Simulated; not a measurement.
# Energy loss in KCl

Sylvite (KCl), cubic, space group Fm3̄m (No. 225), with a = 6.293 Å. The program computed the response with LDA, for independent particles, on a mesh of 8 × 8 × 8 k-points, with Gaussian lines of 0.25 eV full width, widened afterwards by a Gaussian of 0.60 eV.

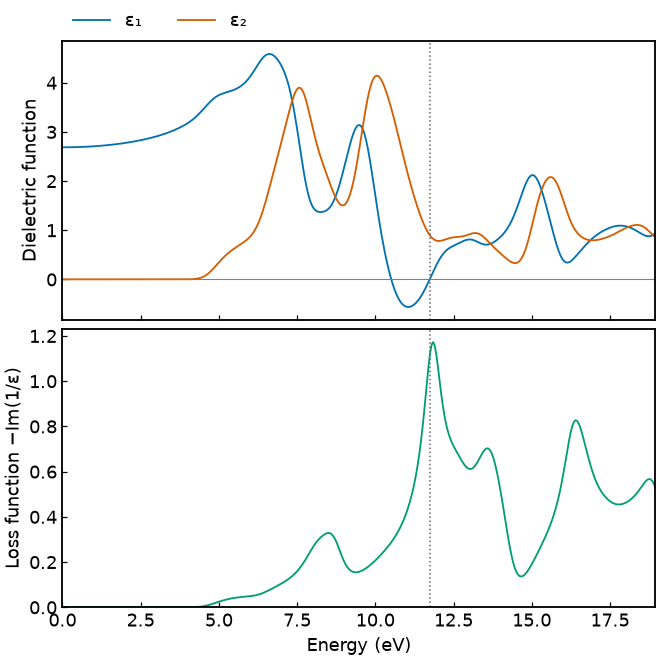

Of all losses up to 19 eV, where the spectrum ends, a fast electron suffers those of about 11.9 eV most readily: there the loss function peaks. Close by, at 11.7 eV (dotted), ε₁ rises through zero, but ε₂ is still 0.90 there and damps the plasmon. Smaller peaks lie at 13.6, 16.4 and 18.8 eV.

All this is for vanishing momentum transfer. Local fields are left out. LDA's too small a gap and the missing excitons shift and reshape the losses of so wide-gap a crystal, those near the onset most.

Run time: 2.8 s on 4 threads of Intel Xeon Platinum 8559C (Emerald Rapids), shared host (SCF and optical response, LDA, KCl, 2 atoms, k-mesh 6×6×6, cutoff 420 eV, dense mesh 8×8×8).
